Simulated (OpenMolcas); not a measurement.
## Multiconfigurational calculation for Pr³⁺

Pr³⁺, among 7 point charges of −2 e at 2.4 Å, pentagonal bipyramid (D5h), axial distortion 0.95, whose field is part of the energies. Computed at this level: state-averaged CASSCF, active space 2 electrons in the shell 4f, basis ANO-RCC-VDZP, DKH2 scalar Hamiltonian, spin-orbit coupling by RASSI with atomic mean-field integrals (OpenMolcas).

### The input
```
&GATEWAY
Coord
1

Pr 0.0 0.0 0.0
Basis=ANO-RCC-VDZP
Group=NoSym
NoMove
AngMom=0.0 0.0 0.0
AMFI
XField
7 Angstrom 0
2.400000 0.000000 0.000000 -2.000000
0.741641 2.282536 0.000000 -2.000000
-1.941641 1.410685 0.000000 -2.000000
-1.941641 -1.410685 0.000000 -2.000000
0.741641 -2.282536 0.000000 -2.000000
0.000000 0.000000 2.280000 -2.000000
0.000000 0.000000 -2.280000 -2.000000
&SEWARD
&RASSCF
FileOrb=start.orb
Symmetry=1
Spin=3
nActEl=2 0 0
Inactive=27
Ras2=7
CIRoot=21 21 1
SDav=21
CIMx=300
Iter=120 100
PrWF=0.3
OrbListing=Nothing
MaxOrb=0
>>> COPY $Project.JobIph JOB001
&RASSCF
FileOrb=start.orb
Symmetry=1
Spin=1
nActEl=2 0 0
Inactive=27
Ras2=7
CIRoot=28 28 1
SDav=28
CIMx=300
Iter=120 100
PrWF=0.3
OrbListing=Nothing
MaxOrb=0
CIOnly
>>> COPY $Project.JobIph JOB002
&RASSI
NrOfJobIphs=2 21 27
1 2 3 4 5 6 7 8 9 10 11 12 13 14 15 16 17 18 19 20 21
1 2 3 4 5 6 7 8 9 10 11 12 13 14 15 16 17 18 19 20 21 22 23 24 25 26 27
IphNames
JOB001
JOB002
EJob
SpinOrbit
DIPRint=1.0
SOCoupling=1000.0
Subsets=2
Property=9
'ANGMOM' 1 'ANGMOM' 2 'ANGMOM' 3 'MLTPL  1' 1 'MLTPL  1' 2 'MLTPL  1' 3
'AMFI' 1 'AMFI' 2 'AMFI' 3
SOProperty=3
'ANGMOM' 1 'ANGMOM' 2 'ANGMOM' 3
```

The file start.orb holds starting orbitals from an earlier step. A driver script formed the levels outside the program, from RASSI's spin-orbit matrix and the active-space energies, averaged over the components of each term or state.

Run as:
```bash
OMP_NUM_THREADS=1 MOLCAS_MEM=2252 MOLCAS_PROJECT=a pymolcas a.inp > a.log  # once for each step of the input, in one work folder
```

### Log (extracts)
```
--- SEWARD ---
Basis set label: PR.ANO-RCC...7S6P4D2F1G.

      Electronic valence basis set:
      ------------------
      Associated Effective Charge  59.000000 au
      Associated Actual Charge     59.000000 au
      Nuclear Model: Point charge

      Shell  nPrim  nBasis  Cartesian Spherical Contaminant
         s      25       7        X
         p      22       6        X
         d      15       4                 X
         f      11       2                 X
         g       4       1                 X
                  Relativistic Douglas-Kroll-Hess integrals:
                    - DKH order of Hamiltonian: 2
                    - DKH order of Properties : 0
                  Atomic mean-field integrals
--- RASSCF ---
Wave function specifications:
      -----------------------------

      Number of closed shell electrons          54
      Number of electrons in active shells       2
      Max number of holes in RAS1 space          0
      Max nr of electrons in RAS3 space          0
      Number of inactive orbitals               27
      Number of active orbitals                  7
      Number of secondary orbitals              34
      Spin quantum number                      1.0
      State symmetry                             1
Orbital specifications:
      -----------------------

      Symmetry species                           1
                                                 a
      Frozen orbitals                            0
      Inactive orbitals                         27
      Active orbitals                            7
      RAS1 orbitals                              0
      RAS2 orbitals                              7
      RAS3 orbitals                              0
      Secondary orbitals                        34
      Deleted orbitals                           0
      Number of basis functions                 68
      Number of CSFs                            21
      Number of root(s) required                21
      Iter CI   SX   CI       RASSCF       Energy    max ROT     max BLB   max BLB  Level Ln srch  Step   QN
          iter iter root      energy       change     param      element    value   shift minimum  type update
 Nr of preliminary CI iterations:   1
      Total energies have been shifted. Add                -9000.00 au
        1   1   10    0  -237.80433302    0.00E+00  -6.80E-02   25  40 1 -1.86E-01*  0.60   0.00    SX    NO
        2   1    9    0  -237.85848613   -5.42E-02*  1.54E-02   22  51 1  4.47E-02*  0.78   0.00    SX    NO
        3   1    9    0  -237.86159638   -3.11E-03*  3.88E-03   25  37 1  1.55E-02*  0.75   0.00    SX    NO
        4   1    9    0  -237.86197626   -3.80E-04*  1.81E-03   25  37 1  6.86E-03*  0.76   0.00    SX    NO
        5   1    8    0  -237.86205858   -8.23E-05*  1.78E-03   25  37 1  3.59E-03*  0.76   2.00    LS   YES
        6   1    7    0  -237.86208583   -2.73E-05*  4.07E-04   21  50 1 -1.43E-03*  0.76   1.01    QN   YES
        7   1    7    0  -237.86208959   -3.76E-06*  3.19E-04   25  40 1  5.25E-04*  0.76   1.32    QN   YES
        8   1    6    0  -237.86209037   -7.75E-07*  8.70E-05   27  31 1  1.32E-04*  0.76   1.18    QN   YES
        9   1    6    0  -237.86209041   -4.43E-08*  3.06E-05   27  31 1  4.29E-05   0.76   1.21    QN   YES
       10   1    4    0  -237.86209042   -5.31E-09   1.51E-05   25  40 1 -1.94E-05   0.76   1.43    QN   YES
      Convergence after 10 iterations
       11   1    4    0  -237.86209042   -1.15E-09   1.51E-05   20  49 1 -6.12E-06   0.76   1.43    QN   YES
      Natural orbitals and occupation numbers for root  1
      sym 1:   0.428480   0.027348   0.544172  -0.000000   0.544172   0.428480   0.027348
      Natural orbitals and occupation numbers for root  2
      sym 1:   0.391845  -0.000000   0.023328   0.584827   0.023328   0.391845   0.584827
      Natural orbitals and occupation numbers for root  3
      sym 1:   0.023328   0.391845   0.584827   0.023328   0.391845   0.584827  -0.000000
::    RASSCF root number  1 Total energy:  -9237.89161607
::    RASSCF root number  2 Total energy:  -9237.89086756
::    RASSCF root number  3 Total energy:  -9237.89086756
::    RASSCF root number  4 Total energy:  -9237.89017511
::    RASSCF root number  5 Total energy:  -9237.89017422
::    RASSCF root number  6 Total energy:  -9237.88920998
::    RASSCF root number  7 Total energy:  -9237.88920998
::    RASSCF root number  8 Total energy:  -9237.88796053
::    RASSCF root number  9 Total energy:  -9237.88796053
::    RASSCF root number 10 Total energy:  -9237.88749385
::    RASSCF root number 11 Total energy:  -9237.88749385
::    RASSCF root number 12 Total energy:  -9237.86331500
::    RASSCF root number 13 Total energy:  -9237.86244870
::    RASSCF root number 14 Total energy:  -9237.86244870
::    RASSCF root number 15 Total energy:  -9237.86215557
::    RASSCF root number 16 Total energy:  -9237.86215557
::    RASSCF root number 17 Total energy:  -9237.86067991
::    RASSCF root number 18 Total energy:  -9237.86067991
::    RASSCF root number 19 Total energy:  -9237.76286686
::    RASSCF root number 20 Total energy:  -9237.76286686
::    RASSCF root number 21 Total energy:  -9237.76125247
--- RASSCF ---
Wave function specifications:
      -----------------------------

      Number of closed shell electrons          54
      Number of electrons in active shells       2
      Max number of holes in RAS1 space          0
      Max nr of electrons in RAS3 space          0
      Number of inactive orbitals               27
      Number of active orbitals                  7
      Number of secondary orbitals              34
      Spin quantum number                      0.0
      State symmetry                             1
Orbital specifications:
      -----------------------

      Symmetry species                           1
                                                 a
      Frozen orbitals                            0
      Inactive orbitals                         27
      Active orbitals                            7
      RAS1 orbitals                              0
      RAS2 orbitals                              7
      RAS3 orbitals                              0
      Secondary orbitals                        34
      Deleted orbitals                           0
      Number of basis functions                 68
      Number of CSFs                            28
      Number of root(s) required                28
      Iter CI   SX   CI       RASSCF       Energy    max ROT     max BLB   max BLB  Level Ln srch  Step   QN
          iter iter root      energy       change     param      element    value   shift minimum  type update
 Nr of preliminary CI iterations:   1
        1   1    0    0 -9237.79816619    0.00E+00   0.00E+00   31  56 1 -4.38E-03*  0.00   0.00    SX    NO
      Natural orbitals and occupation numbers for root  1
      sym 1:   0.667080   0.113368   0.015157   0.408791   0.015157   0.667080   0.113368
      Natural orbitals and occupation numbers for root  2
      sym 1:   0.506039   0.246928   0.247032   0.000000   0.247032   0.506039   0.246928
      Natural orbitals and occupation numbers for root  3
      sym 1:   0.506039   0.247032   0.246928   0.000000   0.246928   0.506039   0.247032
::    RASSCF root number  1 Total energy:  -9237.86011206
::    RASSCF root number  2 Total energy:  -9237.85951630
::    RASSCF root number  3 Total energy:  -9237.85951630
::    RASSCF root number  4 Total energy:  -9237.85934170
::    RASSCF root number  5 Total energy:  -9237.85934170
::    RASSCF root number  6 Total energy:  -9237.85764960
::    RASSCF root number  7 Total energy:  -9237.85764960
::    RASSCF root number  8 Total energy:  -9237.85636427
::    RASSCF root number  9 Total energy:  -9237.85636427
::    RASSCF root number 10 Total energy:  -9237.79539870
::    RASSCF root number 11 Total energy:  -9237.79539870
::    RASSCF root number 12 Total energy:  -9237.79327328
::    RASSCF root number 13 Total energy:  -9237.79327328
::    RASSCF root number 14 Total energy:  -9237.79033060
::    RASSCF root number 15 Total energy:  -9237.77546286
::    RASSCF root number 16 Total energy:  -9237.77546286
::    RASSCF root number 17 Total energy:  -9237.77493047
::    RASSCF root number 18 Total energy:  -9237.77493047
::    RASSCF root number 19 Total energy:  -9237.77413816
::    RASSCF root number 20 Total energy:  -9237.77412647
::    RASSCF root number 21 Total energy:  -9237.77351284
::    RASSCF root number 22 Total energy:  -9237.77351284
::    RASSCF root number 23 Total energy:  -9237.77202453
::    RASSCF root number 24 Total energy:  -9237.77202453
::    RASSCF root number 25 Total energy:  -9237.77130993
::    RASSCF root number 26 Total energy:  -9237.76870183
::    RASSCF root number 27 Total energy:  -9237.76870183
::    RASSCF root number 28 Total energy:  -9237.60628333
--- RASSI ---
SPIN-FREE ENERGIES:
  (Shifted by EMIN (a.u.) =      -9237.8916160733)

 SF State       Relative EMIN(au)   Rel lowest level(eV)    D:o, cm**(-1)      L_eff

     1             0.0000000000        0.0000000000              0.0000         5.0
     2             0.0007485111        0.0203680240            164.2792         5.0
     3             0.0007485126        0.0203680661            164.2795         5.0
     4             0.0014409667        0.0392107027            316.2556         5.0
     5             0.0014418579        0.0392349513            316.4512         5.0
     6             0.0024060901        0.0654730465            528.0757         5.0
     7             0.0024060901        0.0654730465            528.0757         5.0
     8             0.0036555477        0.0994725208            802.3000         5.0
     9             0.0036555477        0.0994725208            802.3000         5.0
    10             0.0041222270        0.1121715106            904.7242         5.0
    11             0.0041222270        0.1121715106            904.7242         5.0
    12             0.0283010743        0.7701114633           6211.3678         3.0
    13             0.0291673749        0.7936847042           6401.4989         3.0
    14             0.0291673749        0.7936847042           6401.4989         3.0
    15             0.0294605065        0.8016612227           6465.8338         3.0
    16             0.0294605065        0.8016612227           6465.8338         3.0
    17             0.0309361639        0.8418159050           6789.7032         3.0
    18             0.0309361639        0.8418159050           6789.7032         3.0
    22             0.0315040182        0.8572680075           6914.3328         4.0
    23             0.0320997776        0.8734794455           7045.0868         4.0
    24             0.0320997776        0.8734794455           7045.0868         4.0
    25             0.0322743696        0.8782303379           7083.4054         4.0
    26             0.0322743705        0.8782303605           7083.4056         4.0
    27             0.0339664762        0.9242749042           7454.7798         4.0
    28             0.0339664762        0.9242749042           7454.7798         4.0
    29             0.0352518000        0.9592503466           7736.8758         4.0
    30             0.0352518000        0.9592503466           7736.8758         4.0
    31             0.0962173764        2.6182081938          21117.2732         2.0
    32             0.0962173778        2.6182082313          21117.2735         2.0
    33             0.0983427929        2.6760437222          21583.7482         2.0
    34             0.0983427929        2.6760437222          21583.7482         2.0
    35             0.1012854782        2.7561182671          22229.5930         2.1
    36             0.1161532171        3.1606900541          25492.6845         6.0
    37             0.1161532171        3.1606900541          25492.6845         6.0
    38             0.1166856056        3.1751770833          25609.5303         6.0
    39             0.1166856056        3.1751770833          25609.5303         6.0
    40             0.1174779116        3.1967368268          25783.4213         6.0
    41             0.1174896003        3.1970548944          25785.9867         6.0
    42             0.1181032312        3.2137526422          25920.6631         6.0
    43             0.1181032312        3.2137526422          25920.6631         6.0
Eigenvalues of complex Hamiltonian:
   -----------------------------------
  (Shifted by EMIN (a.u.) =      -9237.8916160733)

 SO State       Relative EMIN(au)   Rel lowest level(eV)    D:o, cm**(-1)     J-value

     1            -0.0117663212        0.0000000000              0.0000         4.0
     2            -0.0110042483        0.0207370599            167.2557         3.9
     3            -0.0110042468        0.0207370998            167.2560         3.9
     4            -0.0103843732        0.0376047208            303.3025         1.6
     5            -0.0103843732        0.0376047208            303.3025         1.6
     6            -0.0093911663        0.0646312574            521.2862         3.5
     7            -0.0093911663        0.0646312568            521.2862         3.5
     8            -0.0082865269        0.0946900257            763.7266         2.9
     9            -0.0082865270        0.0946900250            763.7266         2.9
    10            -0.0010873801        0.2905887908           2343.7567         5.0
    11            -0.0006824014        0.3016088212           2432.6392         4.9
    12            -0.0006824000        0.3016088606           2432.6395         4.9
    13            -0.0000271960        0.3194378704           2576.4402         1.8
    14            -0.0000264040        0.3194594210           2576.6140         1.8
    15             0.0002438693        0.3268139310           2635.9321         4.6
    16             0.0002438692        0.3268139300           2635.9321         4.6
    17             0.0014003450        0.3582832386           2889.7492         4.1
    18             0.0014003450        0.3582832403           2889.7492         4.1
    19             0.0017575312        0.3680027703           2968.1425         3.3
    20             0.0017575312        0.3680027703           2968.1425         3.3
    21             0.0093878129        0.5756333145           4642.7958         6.0
    22             0.0098547272        0.5883386989           4745.2716         5.9
    23             0.0098547287        0.5883387401           4745.2720         5.9
    24             0.0105247425        0.6065707445           4892.3230         2.0
    25             0.0105247425        0.6065707445           4892.3230         2.0
    26             0.0109130726        0.6171377428           4977.5516         5.7
    27             0.0109130725        0.6171377423           4977.5516         5.7
    28             0.0120059812        0.6468773029           5217.4173         5.2
    29             0.0120059812        0.6468773022           5217.4173         5.2
    30             0.0127548393        0.6672547680           5381.7726         4.6
    31             0.0127548393        0.6672547680           5381.7726         4.6
    32             0.0128477192        0.6697821597           5402.1574         3.6
    33             0.0128478401        0.6697854488           5402.1840         3.6
    34             0.0205286369        0.8787905789           7087.9240         2.0
    35             0.0210886765        0.8940300313           7210.8385         1.1
    36             0.0210886765        0.8940300314           7210.8385         1.1
    37             0.0213281269        0.9005458095           7263.3918         1.8
    38             0.0213281271        0.9005458158           7263.3918         1.8
    39             0.0264990881        1.0412548306           8398.2866         4.0
    40             0.0266877608        1.0463888784           8439.6955         3.6
    41             0.0266877613        1.0463888908           8439.6956         3.6
Weights of the five most important spin-orbit-free states for each spin-orbit state.

 SO State  Total energy (au)           Spin-free states, spin, and weights
 -------------------------------------------------------------------------------------------------------
    1        -0.011766       1 1.0  0.4628    2 1.0  0.2558    3 1.0  0.2558   22 0.0  0.0253   12 1.0  0.0001
    2        -0.011004       2 1.0  0.4515    1 1.0  0.2250    7 1.0  0.1490    6 1.0  0.1490   25 0.0  0.0249
    3        -0.011004       3 1.0  0.4515    1 1.0  0.2250    6 1.0  0.1490    7 1.0  0.1490   26 0.0  0.0249
    4        -0.010384       4 1.0  0.4255    5 1.0  0.4255   10 1.0  0.0554   11 1.0  0.0551   24 0.0  0.0131
    5        -0.010384       4 1.0  0.4255    5 1.0  0.4255   11 1.0  0.0554   10 1.0  0.0551   23 0.0  0.0131
    6        -0.009391       7 1.0  0.4021    8 1.0  0.2083    9 1.0  0.2083    3 1.0  0.0778    2 1.0  0.0778
    7        -0.009391       6 1.0  0.4021    9 1.0  0.2083    8 1.0  0.2083    3 1.0  0.0778    2 1.0  0.0778
    8        -0.008287      10 1.0  0.3053   11 1.0  0.3053    9 1.0  0.2943    7 1.0  0.0346    6 1.0  0.0346
    9        -0.008287      11 1.0  0.3053   10 1.0  0.3053    8 1.0  0.2943    6 1.0  0.0346    7 1.0  0.0346
   10        -0.001087       2 1.0  0.5000    3 1.0  0.5000   16 1.0  0.0000   15 1.0  0.0000   19 1.0  0.0000
   11        -0.000682       1 1.0  0.5022    7 1.0  0.2458    6 1.0  0.2458    3 1.0  0.0056   26 0.0  0.0005
   12        -0.000682       1 1.0  0.5022    6 1.0  0.2458    7 1.0  0.2458    2 1.0  0.0056   25 0.0  0.0005
```

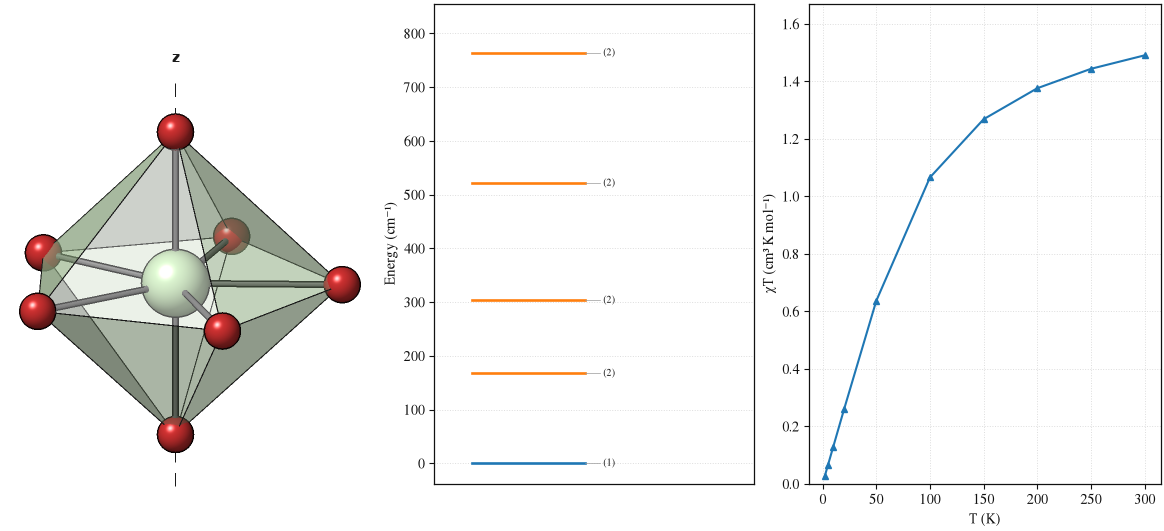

Figure 1. Pr³⁺ (4f²) among 7 point charges of −2 e at 2.4 Å, arranged as: pentagonal bipyramid (D5h), axial distortion 0.95, with its levels and susceptibility. Labels give the representation in O, Td, D4 or D3 as the site allows (double group for half-integer spin) where it could be assigned and, in brackets, the degeneracy; spin-free states, where drawn, share the zero of the spin-orbit levels. Powder susceptibility by Van Vleck's formula. The ground level is non-degenerate, 97 % from states of spin multiplicity 3 (of the 28 states of multiplicity 1, 27 enter the spin-orbit step), effective J = 4.00, with |mJ| = 0 the largest share (100 %). The next level lies at 167 cm⁻¹. The lowest J multiplet spreads over 764 cm⁻¹. χT is 0.0259 cm³ K mol⁻¹ at 2 K and 1.49 at 300 K, an effective moment of 3.45 μB.

### Key numbers

- outcome: converged
- energy of the lowest spin-free term: −9237.89162 hartree
- energy of the lowest spin-orbit level: −9237.90338 hartree
- largest spread among components of a term: 0.2 cm⁻¹
- hardware: 1 CPU thread, shared host
- wall time: 15 s

### Notes

Without dynamic correlation the splittings between terms come out too large, often by 20 to 50 %. Limits: point charges have no covalency.
